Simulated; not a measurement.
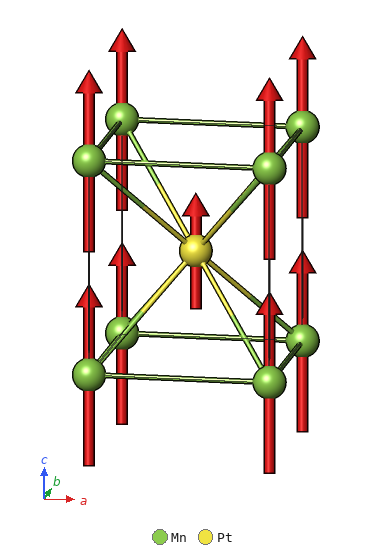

An orthographic ball-and-stick view of the structure, slightly off an axis. The edges of the simulation cell are marked. Arrows are the site magnetic moments above 0.25 μB; longer means larger, and red and blue are up and down (without spin-orbit coupling the axis itself is arbitrary).

This is the state reached for MnPt. Method used: DFT PBE, scalar-relativistic, plane waves, PAW. It ran with E_cut = 420 eV, a 14×14×12 grid in reciprocal space, Gaussian smearing of 0.2 eV, collinear spins.

What is the magnetic arrangement?

Answer. Ferromagnetic (within this cell). Site moments: 1 Mn +3.9 μB and 1 Pt +0.4 μB. The net spin moment of the whole cell is 4.4 μB.

The initial geometry was a structure as deposited in the Crystallography Open Database. Earlier steps of the study may have refined or changed the cell and positions. An electronic-structure calculation with the program was run on it.

Timing: the PBE phonon run behind this took 3.5 min on one thread of Arm Neoverse V2, with a peak memory of 1.5 GiB. The host was shared, so the time is rough. The program was a development build.
